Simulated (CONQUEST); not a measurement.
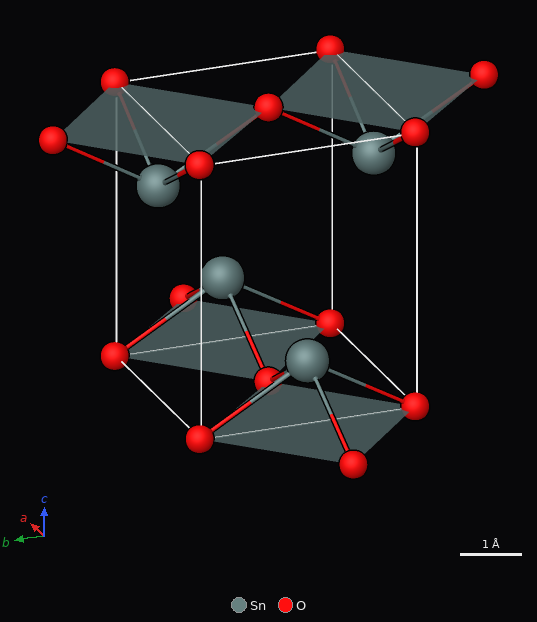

*The structure (polyhedral view of the cell of the calculation, seen at an oblique angle; polyhedra are completed across the faces of the cell).*

**Converge calculation of SnO**

- system: SnO (4 atoms in the cell)
- method: Kohn-Sham DFT of a periodic cell, PBE, PseudoDojo NC PBE, no spin polarisation (CONQUEST 1.3)

The structure derives from a Materials Project entry. It belongs to a series of runs on one base structure; here: scf_tolerance = 1e-07.

### Input file
```
IO.Title SnO
IO.Coordinates coords.dat
IO.FractionalAtomicCoords T
IO.Iprint 2
IO.Iprint_init 1
General.NumberOfSpecies 2
General.PseudopotentialType hamann
AtomMove.TypeOfRun static
AtomMove.FullStress T
Grid.GridCutoff 150
DM.SolutionMethod diagon
Diag.MPMesh T
Diag.GammaCentred T
Diag.MPMeshX 5
Diag.MPMeshY 5
Diag.MPMeshZ 4
Diag.kT 0.00183747
minE.SCTolerance 1e-07
SC.MaxIters 100
IO.AtomChargeOutput T
%block ChemicalSpeciesLabel
1 118.710 Sn
2 16.000 O
%endblock
```

Run on 1 thread of AMD EPYC (Zen 3), 16 GiB of memory available, shared host.

Run as:
```bash
OMP_NUM_THREADS=1 Conquest
```

### The program's output
```
Simulation cell dimensions:     7.2068 a0 x     7.2068 a0 x     9.2349 a0

      Atomic coordinates (a0)
         Atom         X         Y         Z  Species
            1    7.1756    3.6696    2.1262        1
            2    3.6088    0.0230    7.1580        1
            3    0.0248    0.0493    0.0176        2
            4    3.5719    3.5570    0.0149        2

         Monkhorst-Pack mesh:   5 x   5 x   4 gamma-centred
        This calculation includes non-local pseudopotentials,
         with a maximum core radius of      7.58370955

    Job title: SnO
    Job to be run: static calculation

    Ground state search:
      Support functions represented with PAO basis
      1:1 PAO to SF mapping
      Non-spin-polarised electrons
      Solving for the K matrix using diagonalisation
      Using Fermi-Dirac smearing

    Integration grid size:     40 x   40 x   60

    Integration grid spacing:  0.180 a0 x 0.180 a0 x 0.154 a0

    Number of species:  2
    --------------------------------------------------------
    |   #  mass (au)  Charge (e)  SF Rad (a0)  NSF  Label  |
    --------------------------------------------------------
    |   1    118.710      14.000        7.928   18  Sn     |
    |   2     16.000       6.000        5.225   13  O      |
    --------------------------------------------------------
          SCF tolerance:                 0.00000010
          SCF iterations:               100

    The functional used will be GGA PBE96

           radial cut-off to be used is taken to be max PAO cut-off radius for this species:    7.583710

           greatest ang. mom. for making density from PAOs:  2

           radial cut-off to be used is taken to be max PAO cut-off radius for this species:    4.914330

           greatest ang. mom. for making density from PAOs:  2
    Minimum blocs/proc is     1500. Maximum blocs/proc is     1500
    set_atom_dens: In set_atomic_density, electrons :      40.000000000000
 matrix_size & matrix_size_padH =           62          62

    Screened ion int: energy:    -144.409291335720 Ha

    new_SC_potl: Starting.  Tolerance:  0.10000E-06

    PulayMixSC: Starting Pulay mixing, A_up =  0.500 A_dn =  0.500
    PulayMixSC: Spin non-polarised calculation.
          Harris-Foulkes Energy            :      -190.779479971195542 Ha
          (TS=0 as O(N) or entropic contribution is negligible)
          DFT Total Energy                 :      -190.423375941978264 Ha
          Total number of electrons        :        40.000000000000632
    PulayMixSC: Pulay iteration     1 residual:              0.69162E-02
          Harris-Foulkes Energy            :      -190.724203547588331 Ha
          GroundState Energy (E-(1/2)TS)   :      -190.724247123111780 Ha
          Free Energy (E-TS)               :      -190.724290698635230 Ha
          DFT Total Energy                 :      -190.476134559055822 Ha
          Total number of electrons        :        40.000013307207993
    PulayMixSC: Pulay iteration     2 residual:              0.62210E-02
          Harris-Foulkes Energy            :      -190.664353643618597 Ha
          GroundState Energy (E-(1/2)TS)   :      -190.664353794172172 Ha
          Free Energy (E-TS)               :      -190.664353944725718 Ha
          DFT Total Energy                 :      -190.662511499843561 Ha
          Total number of electrons        :        40.000017967424427
    PulayMixSC: Pulay iteration     3 residual:              0.81052E-03
          Harris-Foulkes Energy            :      -190.664549810447852 Ha
          GroundState Energy (E-(1/2)TS)   :      -190.664550362320711 Ha
          Free Energy (E-TS)               :      -190.664550914193597 Ha
          DFT Total Energy                 :      -190.660474048219669 Ha
          Total number of electrons        :        40.000024067282212
    PulayMixSC: Pulay iteration     4 residual:              0.84181E-03
          Harris-Foulkes Energy            :      -190.663504665750764 Ha
          GroundState Energy (E-(1/2)TS)   :      -190.663504899706311 Ha
          Free Energy (E-TS)               :      -190.663505133661857 Ha
          DFT Total Energy                 :      -190.663500046633260 Ha
          Total number of electrons        :        40.000025846492896
    PulayMixSC: Pulay iteration     5 residual:              0.33848E-04
          Harris-Foulkes Energy            :      -190.663502471003596 Ha
          GroundState Energy (E-(1/2)TS)   :      -190.663502710469146 Ha
          Free Energy (E-TS)               :      -190.663502949934724 Ha
          DFT Total Energy                 :      -190.663502290503232 Ha
          Total number of electrons        :        40.000025632829576
    PulayMixSC: Pulay iteration     6 residual:              0.80053E-05
          Harris-Foulkes Energy            :      -190.663502480233944 Ha
          GroundState Energy (E-(1/2)TS)   :      -190.663502720874703 Ha
          Free Energy (E-TS)               :      -190.663502961515434 Ha
          DFT Total Energy                 :      -190.663502373854328 Ha
          Total number of electrons        :        40.000025422821764
    PulayMixSC: Pulay iteration     7 residual:              0.39199E-05
          Harris-Foulkes Energy            :      -190.663502457333436 Ha
          GroundState Energy (E-(1/2)TS)   :      -190.663502697280421 Ha
          Free Energy (E-TS)               :      -190.663502937227406 Ha
          DFT Total Energy                 :      -190.663502447663802 Ha
          Total number of electrons        :        40.000025354798240
    PulayMixSC: Pulay iteration     8 residual:              0.14373E-05
          Harris-Foulkes Energy            :      -190.663502454366721 Ha
          GroundState Energy (E-(1/2)TS)   :      -190.663502694255129 Ha
          Free Energy (E-TS)               :      -190.663502934143537 Ha
          DFT Total Energy                 :      -190.663502453746901 Ha
          Total number of electrons        :        40.000025286213173
    PulayMixSC: Pulay iteration     9 residual:              0.47818E-06
          Harris-Foulkes Energy            :      -190.663502452760184 Ha
          GroundState Energy (E-(1/2)TS)   :      -190.663502692703844 Ha
          Free Energy (E-TS)               :      -190.663502932647503 Ha
          DFT Total Energy                 :      -190.663502452617990 Ha
          Total number of electrons        :        40.000025237949288
    PulayMixSC: Pulay iteration    10 residual:              0.21062E-06
          Harris-Foulkes Energy            :      -190.663502452949189 Ha
          GroundState Energy (E-(1/2)TS)   :      -190.663502692842115 Ha
          Free Energy (E-TS)               :      -190.663502932735014 Ha
          DFT Total Energy                 :      -190.663502452962064 Ha
          Total number of electrons        :        40.000025219970574
    PulayMixSC: Pulay iteration    11 residual:              0.50554E-07
    PulayMixSC: Reached SCF tolerance of  0.50554E-07 after     11 iterations
      | Number of electrons      =        40.000025
      |* band energy as 2Tr[K.H] =       -27.982156548445879 Ha
      |  screened ion-ion energy =      -144.409291335719814 Ha
      |  Ha correction           =        -0.336350619711806 Ha
      |  XC correction           =       -17.935703787036349 Ha
      | GS Energy as E-(1/2)TS   =      -190.663502692842115 Ha
      | Free Energy as E-TS      =      -190.663502932735014 Ha
      |* Harris-Foulkes energy   =      -190.663502452949189 Ha
      |* DFT total energy        =      -190.663502452962064 Ha
      |  estimated accuracy      =         0.000000000012875 Ha

    force: Forces on atoms (Ha/a0)
    force:  Atom   X              Y              Z
    force:     1   0.0008908513  -0.0022605697   0.0302335542
    force:     2   0.0004310010  -0.0029444951  -0.0320978908
    force:     3  -0.0030728577  -0.0020015838   0.0004007738
    force:     4   0.0017973807   0.0074651066   0.0011707453

    force: Maximum force :        0.03209789(Ha/a0) on atom         2 in z direction
    force: Force Residual:        0.02254462 Ha/a0
    force: Total stress:         -9.67424617     0.14315554     0.05175475 GPa
                             0.14315554    -9.94342233    -0.22215148
                             0.05175475    -0.22215148    -8.63381587
    force: Average pressure:      9.41716146 GPa

    force: Finished force
    get_E_and_F: Change in energy during last step of electronic optimisation: -0.18900E-09

    BIBLIOGRAPHY: Please consider citing the following references in the conquest.bib file

    CONQUEST:         Bowler2002pt, Miyazaki2004, Nakata2020
    Basis:            Bowler2019
    DM:               Bowler:2006xr
    Pseudopotentials: Hamann2013, Bowler2019
    XC functional:    Perdew1996
```

### File coords.dat
```
    7.2068394886     0.0000000000     0.0000000000
    0.0000000000     7.2068394886     0.0000000000
    0.0000000000     0.0000000000     9.2349277318
4
  0.9956720000   0.5091850000   0.2302340000 1 T T T
  0.5007510000   0.0031930000   0.7750980000 1 T T T
  0.0034470000   0.0068460000   0.0019050000 2 T T T
  0.4956290000   0.4935640000   0.0016140000 2 T T T
```

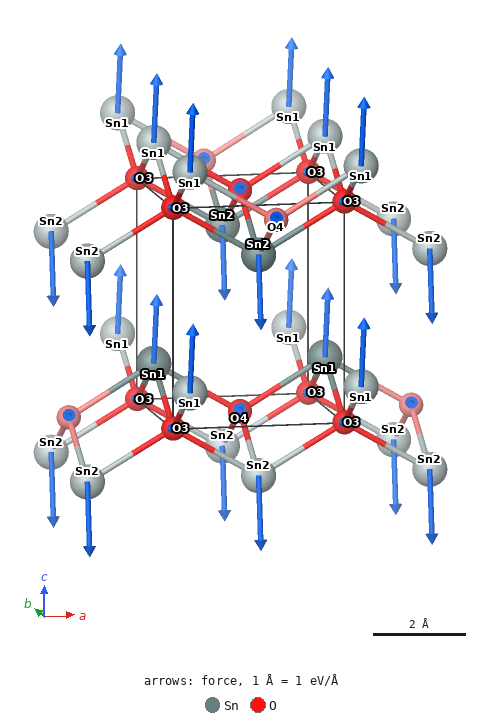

*Forces on the atoms as blue arrows (ball-and-stick view of the cell of the calculation, seen slightly off an axis; neighbours outside the cell are drawn fainter; atoms are numbered from 1 in the order of the input).*

The largest act on Sn2 (1.66 eV/Å); Sn1 (1.56 eV/Å). The geometry is not a stationary point of this energy.

### Results in brief

- outcome: converged
- space group (tolerance 0.01 Å): P1 (1)
- electrons treated: 40
- free energy: −5188.2182 eV
- Fermi energy of the self-consistent step: −3.947 eV
- gap on the k-point mesh: 0.82 eV
- pressure: 9.42 GPa
- largest force (length of the vector): 1.658 eV/Å
- wall time: 64 s
- peak memory: 0.71 GiB

### Remarks

The cell is under a pressure of 9.4 GPa at this level, so it is not at its equilibrium volume.
